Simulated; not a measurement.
# The antisite Al_H in AlH3 (Fd-3m) at charge −2

One charge state (−2) of a antisite in AlH3 (Fd-3m), run in a cell of 128 host atoms with 1 H taken out and 1 Al put in.

Method: plane-wave PAW DFT, LDA, r2SCAN and PBEsol; relaxation and single points of a defect supercell at fixed charge in a uniform background.

## 1. The starting structure

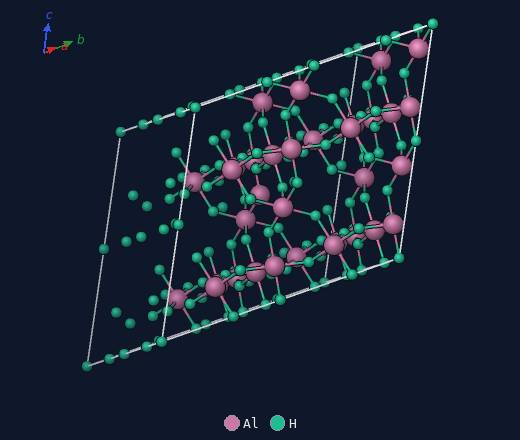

Start, viewed slightly off an axis; aluminium pink, hydrogen teal. Bonds to atoms that aren't drawn are left out. Some periodic images of atoms are drawn too.

The cell holds 128 atoms: 33 Al and 95 H. Cell: a = 12.656 Å, b = 12.656 Å, c = 12.656 Å, α = 60.0°, β = 60.0°, γ = 60.0°. It derives from AlH3 (space group Fd-3m). Nearest the centre at fractional (0.349, 0.349, 0.651): Al22 at 0.00 Å, Al19 at 1.71 Å, Al20 at 1.71 Å, H13 at 2.33 Å, H15 at 2.33 Å, H32 at 2.33 Å, H30 at 2.33 Å, H25 at 2.50 Å. The cell carries charge −2.

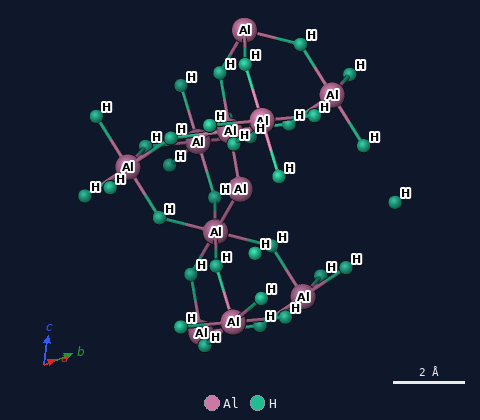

The atoms within 5 Å of the centre. Bonds to atoms that aren't drawn are left out.

Screening for the image-charge correction: ε∞ = 3.71, ε0 = 7.72, computed on the host (DFPT, LDA).

The cell's shortest repeat is 12.7 Å.

## 2. Relaxation, LDA

Random displacements of about 0.03 Å break the site symmetry at the start, so that the relaxation can reach a distorted minimum if there is one. Forces are taken at the zone centre alone. The cell holds 2 electrons more than the neutral one, with a uniform background that keeps it neutral on the whole.

Input file qm2.relax/input.yaml:

```yaml
crystal:
  lattice:
    - [0.0, 4.47456488, 4.47456488]
    - [4.47456488, 0.0, 4.47456488]
    - [4.47456488, 4.47456488, 0.0]
  atoms:
    - { symbol: Al, position: [0.125, 0.625, 0.625] }
    - { symbol: Al, position: [0.625, 0.125, 0.625] }
    - { symbol: Al, position: [0.625, 0.625, 0.125] }
    - { symbol: Al, position: [0.625, 0.625, 0.625] }
    - { symbol: H, position: [0.30253662, 0.30253662, 0.69746338] }
    - { symbol: H, position: [0.69746338, 0.69746338, 0.30253662] }
    - { symbol: H, position: [0.30253662, 0.69746338, 0.30253662] }
    - { symbol: H, position: [0.69746338, 0.30253662, 0.69746338] }
    - { symbol: H, position: [0.69746338, 0.30253662, 0.30253662] }
    - { symbol: H, position: [0.30253662, 0.69746338, 0.69746338] }
    - { symbol: H, position: [0.94746338, 0.94746338, 0.55253662] }
    - { symbol: H, position: [0.55253662, 0.55253662, 0.94746338] }
    - { symbol: H, position: [0.94746338, 0.55253662, 0.94746338] }
    - { symbol: H, position: [0.55253662, 0.94746338, 0.55253662] }
    - { symbol: H, position: [0.55253662, 0.94746338, 0.94746338] }
    - { symbol: H, position: [0.94746338, 0.55253662, 0.55253662] }
  supercell: [2, 2, 2]
  defects: [{ substitution: { at: 21, symbol: Al } }]
total_charge: -2
basis:
  ecutwfc: 420
  xc_grid: 2
hamiltonian:
  xc: lda
kpoints:
  mp_grid: { grid: [1, 1, 1] }
scf:
  occupations: { method: fixed }
  max_iter: 60
output:
  forces: true
  charged_corrections: { epsilon: 3.71, static_epsilon: 7.72 }
relax:
  f_tol: 0.02
  max_steps: 80
  random_displacement: { amplitude: 0.03, seed: 447 }
checkpoint:
  write: "../qm2.relax.run"
  compress: false
  write_wavefunctions: true
  write_every: 100000
```

Launch:

```bash
> dft run input.yaml --threads 4 --pin off --max-ram 6594MiB --backend cpu --events-out ev --progress --plain --runs-dir out
```

Numbers of over 12 decimals in the logs are rounded to 6 here.

The log of the run:

```text
[... repeated set-up lines and file paths are left out, and long positions are rounded to six places ...]
Engine: dft, aarch64-unknown-linux-gnu
Pseudopotentials: kind: paw
Pseudopotential: Al, paw, valence charge 3, recommended cutoff 420 eV (normal), Al.paw
Pseudopotential: H, paw, valence charge 1, recommended cutoff 420 eV (normal), H.paw
Functional definition: SPW92
  exchange = slater_x
  correlation = pw_c
Crystal: 128 atoms, lattice volume = 1433.417 Å³
Basis set: ecut = 420 eV, 27941 PW (Γ), exchange–correlation on 180×180×180 points (8 copies of the dense FFT grid, shifted against one another)
Bands: 226, of which v1, the nominal top of the filled ones, is band 98 counted from 1 (97 counted from 0)
Symmetry: 1 space group operations
k-points: 1
Non-local potential: Al, projectors of the file, l = 0: 2, l = 1: 2, l = 2: 1
Non-local potential: H, projectors of the file, l = 0: 2, l = 1: 1
PAW form: soft (Blöchl's): semilocal exchange-correlation on the pseudo side does not see the compensation charge
PAW frozen core: Al, regenerated for the run's functional, and the local potential with it (the file was generated under x = pbe(κ = 0.804, μ = 0.219515), c = pbe(β = 0.066725))
PAW one-centre angular grid: Al, 110 points (default); XC on 64 Gauss nodes
PAW one-centre angular grid: H, 110 points (default); XC on 64 Gauss nodes
Initial density: superposition of atomic densities (neutral atoms scaled as one to the charged cell's electrons: chi_scale 0, normalization atom), corrected by the library's trained network
Initial wavefunctions: pseudopotential atomic-orbital guess
Functional: x = slater, c = lda
SCF iter   1: F=—  HF=-18389.185407 eV  |F-HF|=—  |Δ(HF+E_count)|=         —  Δρ=1.56e-2  dr2=6.90e0  ethr=1.77e-3  ⟨swp⟩=4.0  Hψ=747  notcnv=0  defer=123
preconditioner: auto → Resta (q_TF=auto, 1.958 Å⁻¹)  ε∞=2.6  [insulator: Δε(μ)=0.157 eV  Ē_g=10.734 eV  n_scr=168 (ndim 8)  ℏωp=13.7 eV  f_vac=0.140  ε∞_Penn≈2.6  vacuum switching on, ρ_ref=8.4e-3 e/Å³]
SCF iter   2: F=—  HF=-18387.841214 eV  |F-HF|=—  |Δ(HF+E_count)|=    1.34e0  Δρ=7.92e-3  dr2=2.38e0  ethr=1.77e-3  ⟨swp⟩=3.0  Hψ=249  notcnv=0  defer=120
SCF iter   3: F=—  HF=-18387.620152 eV  |F-HF|=—  |Δ(HF+E_count)|=   2.21e-1  Δρ=4.83e-3  dr2=7.71e-1  ethr=1.21e-3  ⟨swp⟩=2.0  Hψ=235  notcnv=0  defer=122
SCF iter   4: F=—  HF=-18387.548386 eV  |F-HF|=—  |Δ(HF+E_count)|=   7.18e-2  Δρ=3.19e-3  dr2=4.00e-1  ethr=3.93e-4  ⟨swp⟩=2.0  Hψ=114  notcnv=0  defer=124
SCF iter   5: F=—  HF=-18387.493320 eV  |F-HF|=—  |Δ(HF+E_count)|=   5.51e-2  Δρ=1.21e-3  dr2=4.80e-2  ethr=2.04e-4  ⟨swp⟩=2.0  Hψ=110  notcnv=0  defer=123
SCF iter   6: F=—  HF=-18387.485601 eV  |F-HF|=—  |Δ(HF+E_count)|=   7.72e-3  Δρ=5.67e-4  dr2=1.13e-2  ethr=2.45e-5  ⟨swp⟩=2.0  Hψ=241  notcnv=0  defer=125
SCF iter   7: F=—  HF=-18387.486445 eV  |F-HF|=—  |Δ(HF+E_count)|=   8.44e-4  Δρ=1.03e-3  dr2=3.85e-2  ethr=5.78e-6  ⟨swp⟩=2.0  Hψ=108  notcnv=0  defer=122  recentre
SCF iter   8: F=—  HF=-18387.488282 eV  |F-HF|=—  |Δ(HF+E_count)|=   1.84e-3  Δρ=2.01e-3  dr2=1.52e-1  ethr=5.78e-6  ⟨swp⟩=2.0  Hψ=110  notcnv=0  defer=119
SCF iter   9: F=—  HF=-18387.485720 eV  |F-HF|=—  |Δ(HF+E_count)|=   2.56e-3  Δρ=2.03e-4  dr2=1.33e-3  ethr=5.78e-6  ⟨swp⟩=2.0  Hψ=108  notcnv=0  defer=119
SCF iter  10: F=—  HF=-18387.485978 eV  |F-HF|=—  |Δ(HF+E_count)|=   2.58e-4  Δρ=3.42e-4  dr2=4.46e-3  ethr=6.81e-7  ⟨swp⟩=2.0  Hψ=109  notcnv=0  defer=119  recentre
SCF iter  11: F=—  HF=-18387.485873 eV  |F-HF|=—  |Δ(HF+E_count)|=   1.04e-4  Δρ=1.42e-4  dr2=5.86e-4  ethr=6.81e-7  ⟨swp⟩=1.0  Hψ=107  notcnv=0  defer=119
SCF iter  12: F=—  HF=-18387.485780 eV  |F-HF|=—  |Δ(HF+E_count)|=   9.38e-5  Δρ=8.83e-5  dr2=2.59e-4  ethr=2.99e-7  ⟨swp⟩=2.0  Hψ=108  notcnv=0  defer=119
SCF iter  13: F=—  HF=-18387.485750 eV  |F-HF|=—  |Δ(HF+E_count)|=   2.96e-5  Δρ=4.39e-5  dr2=5.36e-5  ethr=1.32e-7  ⟨swp⟩=2.0  Hψ=108  notcnv=0  defer=119
SCF iter  14: F=—  HF=-18387.485738 eV  |F-HF|=—  |Δ(HF+E_count)|=   1.21e-5  Δρ=6.04e-5  dr2=1.37e-4  ethr=2.73e-8  ⟨swp⟩=2.0  Hψ=204  notcnv=0  defer=119  recentre
SCF iter  15: F=—  HF=-18387.485739 eV  |F-HF|=—  |Δ(HF+E_count)|=   1.18e-6  Δρ=4.39e-5  dr2=6.75e-5  ethr=2.73e-8  ⟨swp⟩=1.0  Hψ=107  notcnv=0  defer=119
SCF iter  16: F=-18387.485732 eV  HF=-18387.485736 eV  |F-HF|=4.51e-6  |Δ(HF+E_count)|=   2.99e-6  Δρ=1.33e-5  dr2=6.62e-6  ethr=5.10e-9  ⟨swp⟩=4.0  Hψ=441  notcnv=0
SCF 1 converged in 16 iterations: F = -18387.485732 eV  dr2 = 6.62e-6
  greatest PAW one-centre occupation: 0.705 electrons in one spin orbital (limit 2), on the Al atom at site 21 (counted from 0), in its partial waves of l = 0
relax step   1: F+E_penalty+E_count = -18387.48573155 eV  Δ(F+E_penalty+E_count) = +0.000e0 eV  max|allowed force component| = 1.699e1 eV/Å  Δτ_max = 0.0000 Å  (16 SCF iters, dr2 threshold 1.00e-5 eV, accepted)
[... the SCF cycles and remarks between the steps are left out from here to the last step ...]
relax step   2: F+E_penalty+E_count = -18395.52704986 eV  Δ(F+E_penalty+E_count) = -8.041e0 eV  max|allowed force component| = 8.573e0 eV/Å  Δτ_max = 0.1980 Å  (6 SCF iters, dr2 threshold 1.00e-4 eV, accepted)
relax step   3: F+E_penalty+E_count = -18397.95232720 eV  Δ(F+E_penalty+E_count) = -2.425e0 eV  max|allowed force component| = 5.018e0 eV/Å  Δτ_max = 0.1948 Å  (6 SCF iters, dr2 threshold 1.00e-4 eV, accepted)
relax step   4: F+E_penalty+E_count = -18399.03041994 eV  Δ(F+E_penalty+E_count) = -1.078e0 eV  max|allowed force component| = 3.260e0 eV/Å  Δτ_max = 0.1948 Å  (5 SCF iters, dr2 threshold 1.00e-4 eV, accepted)
relax step   5: F+E_penalty+E_count = -18399.71224344 eV  Δ(F+E_penalty+E_count) = -6.818e-1 eV  max|allowed force component| = 1.933e0 eV/Å  Δτ_max = 0.1949 Å  (5 SCF iters, dr2 threshold 1.00e-4 eV, accepted)
relax step   6: F+E_penalty+E_count = -18400.16016798 eV  Δ(F+E_penalty+E_count) = -4.479e-1 eV  max|allowed force component| = 9.216e-1 eV/Å  Δτ_max = 0.1991 Å  (6 SCF iters, dr2 threshold 1.00e-4 eV, accepted)
relax step   7: F+E_penalty+E_count = -18400.45925561 eV  Δ(F+E_penalty+E_count) = -2.991e-1 eV  max|allowed force component| = 4.442e-1 eV/Å  Δτ_max = 0.1949 Å  (8 SCF iters, dr2 threshold 1.00e-4 eV, accepted)
relax step   8: F+E_penalty+E_count = -18400.68522574 eV  Δ(F+E_penalty+E_count) = -2.260e-1 eV  max|allowed force component| = 3.999e-1 eV/Å  Δτ_max = 0.2000 Å  (10 SCF iters, dr2 threshold 4.49e-5 eV, accepted)
relax step   9: F+E_penalty+E_count = -18400.88729692 eV  Δ(F+E_penalty+E_count) = -2.021e-1 eV  max|allowed force component| = 1.746e-1 eV/Å  Δτ_max = 0.1950 Å  (6 SCF iters, dr2 threshold 3.71e-5 eV, accepted)
relax step  10: F+E_penalty+E_count = -18400.96500785 eV  Δ(F+E_penalty+E_count) = -7.771e-2 eV  max|allowed force component| = 1.374e-1 eV/Å  Δτ_max = 0.1996 Å  (7 SCF iters, dr2 threshold 5.81e-6 eV, accepted)
relax step  11: F+E_penalty+E_count = -18400.97701230 eV  Δ(F+E_penalty+E_count) = -1.200e-2 eV  max|allowed force component| = 3.783e-2 eV/Å  Δτ_max = 0.0480 Å  (6 SCF iters, dr2 threshold 3.60e-6 eV, accepted)
relax step  12: F+E_penalty+E_count = -18400.98014337 eV  Δ(F+E_penalty+E_count) = -3.131e-3 eV  max|allowed force component| = 1.866e-2 eV/Å  Δτ_max = 0.0222 Å  (7 SCF iters, accepted)
SCF iter   1: F=—  HF=-18400.983212 eV  |F-HF|=—  |Δ(HF+E_count)|=         —  Δρ=8.23e-4  dr2=6.70e-3  ethr=3.27e-5  ⟨swp⟩=4.0  Hψ=390  notcnv=0  defer=123
SCF iter   2: F=—  HF=-18400.981781 eV  |F-HF|=—  |Δ(HF+E_count)|=   1.43e-3  Δρ=4.20e-4  dr2=1.71e-3  ethr=3.42e-6  ⟨swp⟩=1.0  Hψ=234  notcnv=0  defer=122
SCF iter   3: F=—  HF=-18400.981356 eV  |F-HF|=—  |Δ(HF+E_count)|=   4.25e-4  Δρ=6.12e-5  dr2=2.52e-4  ethr=8.71e-7  ⟨swp⟩=3.0  Hψ=207  notcnv=0  defer=117
SCF iter   4: F=—  HF=-18400.981319 eV  |F-HF|=—  |Δ(HF+E_count)|=   3.70e-5  Δρ=1.90e-5  dr2=1.98e-5  ethr=1.29e-7  ⟨swp⟩=2.0  Hψ=144  notcnv=0  defer=117
SCF iter   5: F=—  HF=-18400.981669 eV  |F-HF|=—  |Δ(HF+E_count)|=   3.50e-4  Δρ=6.00e-6  dr2=6.03e-7  ethr=1.01e-8  ⟨swp⟩=3.0  Hψ=180  notcnv=0  defer=117
SCF iter   6: F=-18400.981669 eV  HF=-18400.981669 eV  |F-HF|=2.25e-8  |Δ(HF+E_count)|=   7.70e-8  Δρ=1.37e-6  dr2=4.42e-8  ethr=5.10e-11  ⟨swp⟩=4.0  Hψ=521  notcnv=0
SCF 13 converged in 6 iterations: F = -18400.981669 eV  dr2 = 4.42e-8
relax step  13: F+E_penalty+E_count = -18400.98166918 eV  Δ(F+E_penalty+E_count) = -1.526e-3 eV  max|allowed force component| = 1.465e-2 eV/Å  Δτ_max = 0.0225 Å  (6 SCF iters, accepted)
NSCF: frozen V_eff on 1 k-points
the band table was solved once a step of the walk had ended and its energy, with any forces and stress, was formed, with the checks that follow a solve (1516 applications of the Hamiltonian). They found nothing against the state; [...]
SCF converged after 6 iterations
Free energy (F): -18400.981669 eV
Harris-Foulkes:  -18400.981669 eV  (|F-HF|=2.25e-8)
Internal energy: -18400.981669 eV  (E = F + TS)
E sigma→0 (E₀):  -18400.981669 eV
Fermi energy:    2.677464 eV
--- Per-component energies (eV) ---
  E_band       = -739.954314
  E_kinetic    = 2118.305998
  E_local      = -3128.094587  (includes V_loc(G=0)·N_el)
  E_nonlocal   = 488.711353
  E_hartree    = 1031.226384
  E_xc         = -2156.626622
  E_vxc        = -2087.992337  (∫ρ·V_xc dr)
  E_paw        = -14676.921418  (= ΣΔE_a)
  E_vpaw       = -193.220211  (= ΣTr[D̂ρ^β])
  E_aug_tail   = -0.118428  (compensation charges beyond the density's cutoff)
  E_ewald      = -2079.302995
  E_core_change = 1.838646  (= ΣΔE_core)
  E_smearing   = -0.000000  (= −TS)
  E_closure    = 0.000000  (closes the sum)
  E_deformation_potential = -15.574308  (in the stress; not in F)
  Σ components = -18400.981669   (vs F -18400.981669, Δ=0.00e0)
--- Forces (eV/Å), atoms counted from 1 ---
  atom   1  Al    -0.00292172     0.00250527    -0.00647488
  atom   2  Al     0.00188190    -0.00263447    -0.00781929
  [... 10 atoms left out ...]
  atom  13  H     -0.00011474     0.00689761     0.00153440
  [... 1 atom left out ...]
  atom  15  H      0.00567932     0.00045572     0.00180803
  [... 3 atoms left out ...]
  atom  19  Al     0.00870888    -0.00152740    -0.00906769
  atom  20  Al     0.00030545    -0.00836174    -0.00577392
  [... 1 atom left out ...]
  atom  22  Al     0.00296314    -0.00301443    -0.01439974
  atom  23  H     -0.00381624     0.00085819     0.00547336
  atom  24  H      0.00490437    -0.00026016     0.00607568
  [... 1 atom left out ...]
  atom  26  H     -0.00102492     0.00400300     0.00571992
  [... 3 atoms left out ...]
  atom  30  H     -0.00098037    -0.00540470     0.00000437
  [... 1 atom left out ...]
  atom  32  H     -0.00641363     0.00210366     0.00163644
  [... 96 atoms left out ...]
  max |Σ_I F_I| component: 6.22e-5 eV/Å
--- Charged-cell corrections in eV (Makov–Payne, q = -2.000 e, ε = 7.720) ---
  F (periodic)     = -18400.981669  (uncorrected; the corrections below are reported, never added to it)
  E_corr1          = +0.955608  (monopole, q²α_M/2εL)
  F Makov-Payne    = -18400.026061  (F + E_corr1; no measured alignment; for a localised charge, not one spread in a band: unchecked)
  no potential alignment in this run, which stands beside a crystal: run the host's input off dft write-host-input, and read the two finished runs by dft place-levels (neither reads a slab, a wire or a sheet, whose cell leaves a vacuum)
--- Band table (eV) ---
  k-point 0: bands = ["-9.1372", "-8.5286", "-8.5281", "-8.4796", [... 218 left out ...] "10.5052", "10.5340", "10.5625", "10.5951"]
--- Relaxed structure (13 steps of the walk, 13 accepted, 0 SCFs on fresh bases) ---
  F+E_penalty+E_count = -18400.98166918 eV   max|allowed force component| = 1.465e-2 eV/Å
  atoms:
    - { symbol: Al, position: [0.063836, 0.311042, 0.312624] }
    - { symbol: Al, position: [0.310746, 0.064094, 0.312576] }
    [... 10 atoms left out ...]
    - { symbol: H, position: [0.476656, 0.289567, 0.482951] }
    [... 1 atom left out ...]
    - { symbol: H, position: [0.289310, 0.476787, 0.482882] }
    [... 3 atoms left out ...]
    - { symbol: Al, position: [0.312123, 0.312201, 0.579321] }
    - { symbol: Al, position: [0.312007, 0.312188, 0.796786] }
    [... 1 atom left out ...]
    - { symbol: Al, position: [0.443960, 0.443895, 0.556304] }
    - { symbol: H, position: [0.144637, 0.348180, 0.653549] }
    - { symbol: H, position: [0.347989, 0.144732, 0.854099] }
    [... 1 atom left out ...]
    - { symbol: H, position: [0.144528, 0.348199, 0.854027] }
    [... 3 atoms left out ...]
    - { symbol: H, position: [0.288837, 0.476786, 0.752013] }
    [... 1 atom left out ...]
    - { symbol: H, position: [0.476552, 0.289017, 0.751925] }
    [... 96 atoms left out ...]
```

Elapsed: 61 s, on 4 threads of Arm Neoverse V2, shared host; peak memory 1.2 GiB.

Step by step:

```tsv
step	energy less that of the first step (eV)	largest force component (eV/Å)
1	0.0000	16.9910
2	-8.0413	8.5733
3	-10.4666	5.0182
4	-11.5447	3.2600
5	-12.2265	1.9325
6	-12.6744	0.9216
7	-12.9735	0.4442
8	-13.1995	0.3999
9	-13.4016	0.1746
10	-13.4793	0.1374
11	-13.4913	0.0378
12	-13.4944	0.0187
13	-13.4959	0.0147
```

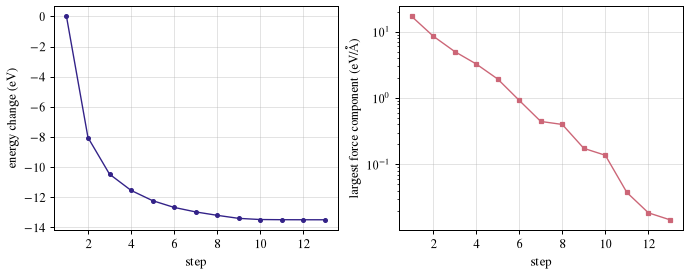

Energy and largest force along the relaxation.

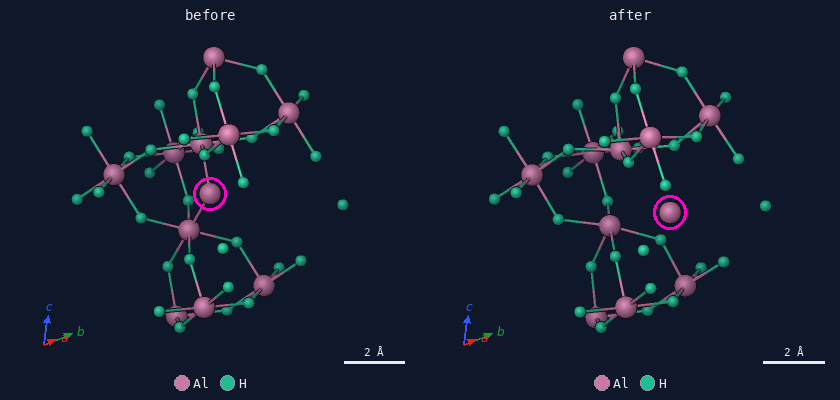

Before and after: the atoms that start within 5 Å of the centre. Al22, which moves most, is ringed if it is among them. Bonds to atoms that aren't drawn are left out.

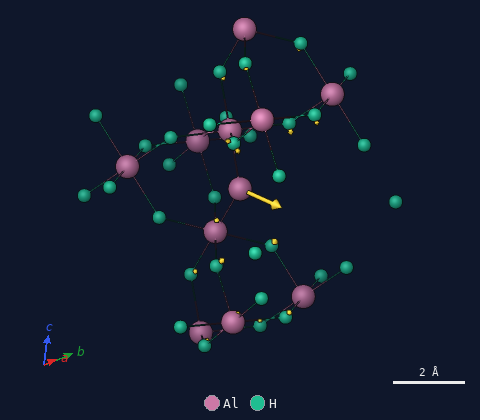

Displacements in the relaxation from the typed sites near the centre, scaled, the mean shift taken out; the longest in the cell stands for 1.70 Å. Bonds to atoms that aren't drawn are left out.

The atoms that moved most (Å, from the sites as typed, ahead of the random displacement, the mean shift of all atoms taken out):

```tsv
atom	dx	dy	dz	length
Al22	-0.001	0.002	1.704	1.704
H13	0.199	0.108	0.146	0.269
H15	0.107	0.198	0.144	0.267
H32	-0.106	-0.193	0.140	0.261
H30	-0.192	-0.105	0.140	0.260
H11	0.130	0.129	0.100	0.209
Al19	0.145	0.147	-0.006	0.207
Al20	-0.146	-0.146	-0.007	0.206
```

The largest force component ends at 0.0147 eV/Å, within the tolerance of 0.02 eV/Å. The energy fell by 13.50 eV, counted from the randomly displaced start.

Neighbours of Al22 at the end:

```tsv
atom	distance (Å)
H13	2.339
H15	2.342
H32	2.346
H30	2.348
Al19	2.731
Al20	2.731
H87	2.859
H74	2.860
H57	2.862
H40	2.863
```

(Part 1 of 2 ends here.)

[Logs are printed without paths, hosts, clocks, repeated set-up lines and the standing remarks that a program may print on its own settings, such as how far it seeks lower states.]

[Hosts, paths, dates, database ids (printed as entryN), source tags and the programs' standing remarks are cut or masked in the printed files.]

[A defect's name tells the site on which it was built; relaxed atoms can leave that site.]

[For some hosts the program warned that the k-mesh of the response run may be too coarse for force constants and the static dielectric constant; such warnings are not shown here.]
